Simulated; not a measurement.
**Single-point calculation of C$_{2}$H$_{9}$BClNSi**

- system: C$_{2}$H$_{9}$BClNSi, SMILES BN(CC)[SiH2]Cl
- method: RKS wB97M-V/def2-TZVP

Some settings of this run were made unusual or wrong on purpose. The geometry was changed on purpose from one at this level: PBE0-D4/def2-TZVP.

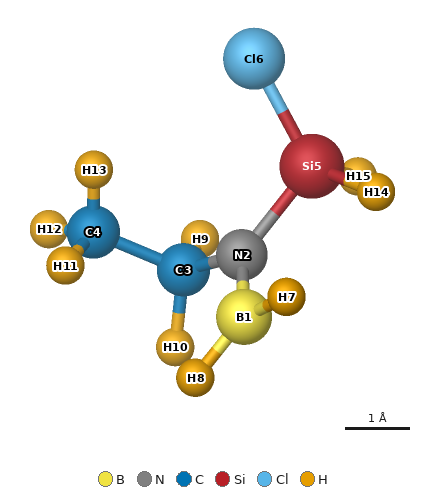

**Figure 1.** The structure as given in the input (ball-and-stick view, seen at a tilt; atoms are numbered from 1 in the order of the input).

**Input file**
```yaml
crystal:
  periodic: [false, false, false]
  atoms:
    - {symbol: B, position_ang: [-1.210681, -1.300405, -0.666862]}
    - {symbol: N, position_ang: [-0.579732, -0.039676, -0.220048]}
    - {symbol: C, position_ang: [0.043482, 0.014666, 1.103106]}
    - {symbol: C, position_ang: [1.524892, -0.450970, 1.076814]}
    - {symbol: Si, position_ang: [-0.636730, 1.429263, -1.208958]}
    - {symbol: Cl, position_ang: [1.090223, 2.007430, -1.804714]}
    - {symbol: H, position_ang: [-1.581352, -1.333620, -1.816764]}
    - {symbol: H, position_ang: [-1.160526, -2.242844, 0.113665]}
    - {symbol: H, position_ang: [0.138748, 0.916153, 1.426934]}
    - {symbol: H, position_ang: [-0.565349, -0.670212, 1.950919]}
    - {symbol: H, position_ang: [1.541589, -1.583810, 0.675128]}
    - {symbol: H, position_ang: [2.128097, -0.339547, 1.876460]}
    - {symbol: H, position_ang: [2.089388, -0.042617, 0.293542]}
    - {symbol: H, position_ang: [-1.709419, 1.008749, -2.258697]}
    - {symbol: H, position_ang: [-1.280508, 2.415079, -0.356804]}
basis:
  gaussian: {orbitals: def2-TZVP, final_grid: {core_spheres: 1, valence_spheres: 1, degree: 5}}
hamiltonian: {xc: {name: wB97M-V}}
scf: {lower_state_search: off}
```

Hardware: 4 threads of Arm Neoverse V1, 23 GiB of memory available, shared host.

Command:
```bash
dft run in.yaml --threads 4 --pin off --events-out ev --progress --plain --max-ram 11315MiB
```

**The program's output**
```
Functional definition: wB97M-V
  name "wB97M-V"
  cite "Mardirossian & Head-Gordon, J. Chem. Phys. 144, 214110 (2016) doi:10.1063/1.4952647"
  cite "Becke, J. Chem. Phys. 107, 8554 (1997) doi:10.1063/1.475007"
  cite "Vydrov & Van Voorhis, J. Chem. Phys. 133, 244103 (2010) doi:10.1063/1.3521275"
  # Of w^i u^j: cxij and so on, Table III.
  parameter omega = 0.3/bohr
  parameter cx = 0.15
  parameter cx01 = 1.007
  parameter cx10 = 0.259
  parameter css00 = 0.443
  parameter css04 = -1.437
  parameter css10 = -4.535
  parameter css20 = -3.390
  parameter css43 = 4.278
  parameter cos00 = 1.000
  parameter cos10 = 1.358
  parameter cos20 = 2.924
  parameter cos21 = -8.812
  parameter cos60 = -1.390
  parameter cos61 = 9.142
  parameter b = 6.0
  parameter c = 0.01
  gx(w, u) = 1 - cx + cx01*u + cx10*w
  gss(w, u) = css00 + css04*u^4 + css10*w + css20*w^2 + css43*w^4*u^3
  gos(w, u) = cos00 + cos10*w + (cos20 + cos21*u)*w^2 + (cos60 + cos61*u)*w^6
  exchange = spin_sum(e_x_unif_sr(omega)*gx(b97_w, b97_u_x)) + cx*exact_x_sr(omega) + exact_x_lr(omega)
  correlation = spin_sum(e_c_pw_mod_same_spin*gss(b97_w, b97_u_same))
      + integral(e_c_pw_mod_opposite_spin*gos(b97_w_opposite, b97_u_opposite)) + vv10(b, c)
these checks for a lower state are left out or cut short: stability, starts, cluster_reference, orbital_swaps, neighbouring_geometries, increment
1595 factors; their error is unknown
435 factors; integrals over basis functions are off by at most 1.4e-5 eV
mean field evaluation 1: about -24780.9539 eV, gradient 5.3e1 eV
mean field evaluation 2: about -24781.1883 eV, gradient 5.3e1 eV
mean field evaluation 4: about -24787.0075 eV, gradient 2.6e0 eV
mean field evaluation 8: about -24760.6034 eV, gradient 1.4e1 eV
mean field evaluation 16: about -24760.9804 eV, gradient 2.9e-3 eV
mean field -24760.98042652 eV, -909.9492470794 hartree, gradient 6.6e-6 eV, S^2 0.000000; 0 other end points of the search recorded, 0 dependent functions left out
reference -24760.98081682 eV, -909.9492614226 hartree; 32, 32 occupied and 220, 220 virtual orbitals, 1595 factors
Total energy: -24760.98081682 eV, -909.9492614226 hartree
Checks for a lower state left out: stability, starts, cluster_reference, orbital_swaps, neighbouring_geometries, increment
```

**Outcome**

```tsv
quantity	value
outcome	converged
total energy	−24760.9808 eV
wall time	13 s (CPU time 48 s)
peak memory	0.92 GiB
```

**What went wrong**

The input was spoiled on purpose: grid. The program still converged; that alone doesn't make its numbers results for the intended system.
